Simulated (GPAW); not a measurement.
## Energy-loss spectra of Nb at finite momentum

Wanted: the plasmon energy of Nb and how it moves with q. The cell comes from an older database entry, whose edges can differ from later determinations, mostly by under a per cent.

Program: GPAW 26.7.0. Level of theory: DFT, PBE, plane-wave PAW (GPAW data sets), scalar-relativistic, RPA, finite momentum transfer. Results are calculated unless marked as measured.

The database entry behind the starting cell differs from later determinations by our own check (about 0.8 % long, hydrogen-cycled sample), so it need not match the best structure at ambient conditions.

## (1) The starting structure

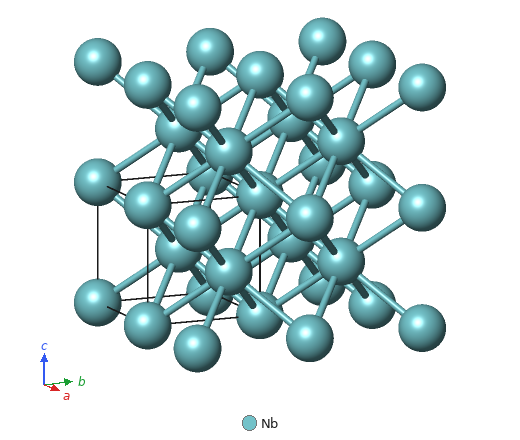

The cell as given, slightly off an axis (niobium teal). 2×2×2 cells are drawn. This picture shows the conventional cell, with its axes. Some periodic images of atoms are drawn too.

As a file:

```
Nb
1.0
    -1.66395    1.66395    1.66395
     1.66395   -1.66395    1.66395
     1.66395    1.66395   -1.66395
Nb
1
Direct
  0.00000 0.00000 0.00000
```

## (2) Bands for the response

The response needs many more empty bands than the density does.

This step: DFT, PBE, plane-wave PAW (GPAW data sets), scalar-relativistic, bands at fixed density (GPAW 26.7.0).

Input file nscf.py:

```python
from ase.dft.bandgap import bandgap
from gpaw import GPAW, FermiDirac

calc = GPAW('gs.gpw').fixed_density(kpts={'size': (18, 18, 18), 'gamma': True}, nbands=30, convergence={'bands': 24},
                                    occupations=FermiDirac(0.05), txt='nscf.txt')
print('gap (eV)', bandgap(calc, output=None)[0])
print('direct gap (eV)', bandgap(calc, direct=True, output=None)[0])
print('top band over the Fermi level (eV)', min(calc.get_eigenvalues(kpt=k)[23] for k in range(len(calc.get_ibz_k_points()))) - calc.get_fermi_level())
calc.write('full.gpw', mode='all')
```

Command:

```sh
$ OMP_NUM_THREADS=1 python nscf.py
```

Numbers of over 12 decimals in the logs are rounded to 6 here.

Log:

```text
Diagonalizing LCAO Hamiltonian
Converting LCAO to pw mode
convergence criteria:
- Maximum integral of absolute [eigenst]ate change: 4e-08 eV^2 / valence electron
maximum number of iterations: 150

SCF iterations
|iter     |      energy | eigst |  dens |
|iter:   1||             | +3.25 |       |
|iter:   2||             | +1.18 |       |
|iter:   3||             | -1.25 |       |
|iter:   4||             | -2.94 |       |
|iter:   5||             | -4.87 |       |
|iter:   6||             | -6.35 |       |
|iter:   7||             | -7.78c|       |
SCF steps: 7
  __  _  _
 | _ |_)|_||  |
 |__||  | ||/\| - 26.7.0

Versions:
  Python: 3.12.14
  ASE:    3.29.0
  Numpy:  2.5.5
  Scipy:  1.18.1
  Libxc:  7.0.0

Input parameters:
  mode=PW(ecut=500.0),
  convergence={'bands': 24},
  gpts=array([15, 15, 15]),
  kpts=MonkhorstPack(size=(18, 18, 18), gamma=True),
  maxiter=150,
  nbands=30,
  occupations=Occupations(name='fermi-dirac', width=0.05, fixmagmom=False),
  parallel={},
  xc=XC(name='PBE')

--- standard output ---
gap (eV) 0.0
direct gap (eV) 0.0
top band over the Fermi level (eV) 40.871396
```

Run time: 2.2 min. Hardware: 1 thread of Intel Xeon at 2.50GHz (Skylake/Cascade Lake), shared host; peak memory 0.18 GiB.

## (3) Loss at finite momentum

The inverse dielectric function at finite momentum is what electrons and inelastic X-rays measure.

This step: DFT, PBE, plane-wave PAW (GPAW data sets), scalar-relativistic, RPA, finite momentum transfer (GPAW 26.7.0).

Input file eels.py:

```python
import numpy as np
from gpaw.response.df import DielectricFunction

df = DielectricFunction('full.gpw', frequencies={'type': 'nonlinear', 'domega0': 0.03, 'omega2': 8},
                        ecut=50,
                        eta=0.15,
                        nbands=24,
                        txt='df.txt')
for i, q_c in enumerate([[0.0555555556, 0.0000000000, 0.0000000000], [0.1666666667, 0.0000000000, 0.0000000000], [0.2222222222, 0.0000000000, 0.0000000000], [0.2777777778, 0.0000000000, 0.0000000000], [0.3333333333, 0.0000000000, 0.0000000000], [0.4444444444, 0.0000000000, 0.0000000000]]):
    df.get_eels_spectrum(xc='RPA', q_c=np.array(q_c), filename=f'eels_{i}.csv')
```

Command:

```sh
$ OMP_NUM_THREADS=1 python eels.py
```

Log:

```text
Using integrator: PointIntegrator
NonLinearFrequencyDescriptor(from 0.000 to 104.051 eV, 544 points)
Nonperiodic BCs:  [False False False]
Using integrator: PointIntegrator
NonLinearFrequencyDescriptor(from 0.000 to 104.051 eV, 544 points)
Nonperiodic BCs:  [False False False]
Using integrator: PointIntegrator

Calculating chi0 body with:
    Ground state adapter containing:
    Number of spins: 1
    Number of kpoints: 5832
    Number of irreducible kpoints: 195
    Number of completely occupied states: 5
    Number of partially occupied states: 8

    Linear response parametrization:
    q_c: [0.0555555556, 0.0, 0.0]
    Number of frequency points: 544
    Planewave cutoff: 50.0
    Number of bands: 24
    Number of planewaves: 13
    Broadening (eta): 0.15

Integrating chi0 body.

Symmetries of q_c:
    Direct symmetries (Uq -> q): 4
    Indirect symmetries (TUq -> q): 0
In total 4 allowed symmetries.

1629 groups of equivalent kpoints. 72.067901% reduction.

Integral kind: spectral function
```

The job ended after 6.3 min (1 thread; peak memory 0.19 GiB).

This step gave:

```
centre of weight of the strongest loss peak in the window : 21.44 eV
```

The loss function −Im 1/ε(q,E) has structure finer than the step of the table below, so its rows give means over 5 eV, whole bins alone (the curve runs from 0 to 36 eV). Peaks (eV: height): q = 0.15 Å⁻¹ 21.6: 3.89; q = 0.45 Å⁻¹ 10.2: 0.789, 21.1: 3.01; q = 0.59 Å⁻¹ 10.2: 0.816, 21.3: 2.61; q = 0.74 Å⁻¹ 10.4: 0.731, 21.3: 2.26; q = 0.89 Å⁻¹ 10.7: 0.640, 21.2: 1.89.

The momentum lies along (0.00, 0.71, 0.71); sum at mesh points, not converged in k. Table of loss function −Im 1/ε(q,E) by energy loss; means over each step:

```
energy loss (eV)  q = 0.15 Å⁻¹  q = 0.45 Å⁻¹  q = 0.59 Å⁻¹  q = 0.74 Å⁻¹  q = 0.89 Å⁻¹  q = 1.19 Å⁻¹
               5        0.0628        0.0677        0.0750        0.0857        0.0970         0.116
              10         0.364         0.381         0.382         0.381         0.369         0.312
              15         0.440         0.434         0.420         0.393         0.363         0.326
              20          2.21          1.88          1.70          1.50          1.31         0.925
              25         0.728         0.878         0.910         0.923         0.902         0.769
              30         0.214         0.232         0.258         0.297         0.345         0.418
```

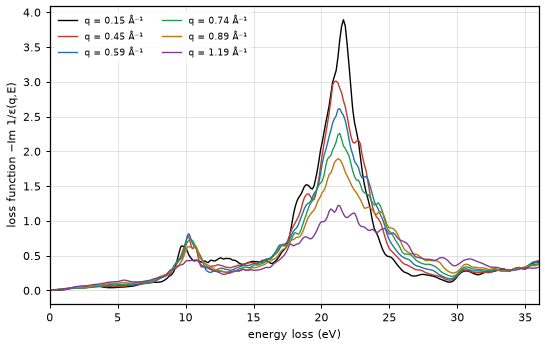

Loss function −Im 1/ε(q,E) against energy loss.

## (4) What came out

```
centre of weight of the strongest loss peak in the window (loss at finite momentum, q = 0.15 per Å) : 21.4 eV
```

**Reading.** At q = 0.15 Å⁻¹ the loss function has distinct maxima near 9.7 eV and 21.6 eV. Loss at finite momentum: the centre of weight of the main loss peak, taken over the points above half height, moves from 21.4 eV at q = 0.15 Å⁻¹ to 22.0 eV at 1.19 Å⁻¹. Heights and fine structure depend on the k-mesh and the broadening typed. The window ends at 36 eV, and stronger loss can lie above it. 

[Machine, clock and banner lines and Python warnings are left out of the logs.]

[Logs are printed without paths, hosts, clocks, repeated set-up lines and the standing remarks that a program may print on its own settings, such as how far it seeks lower states.]

[Hosts, paths, dates, database ids (printed as entryN), source tags and the programs' standing remarks are cut or masked in the printed files.]
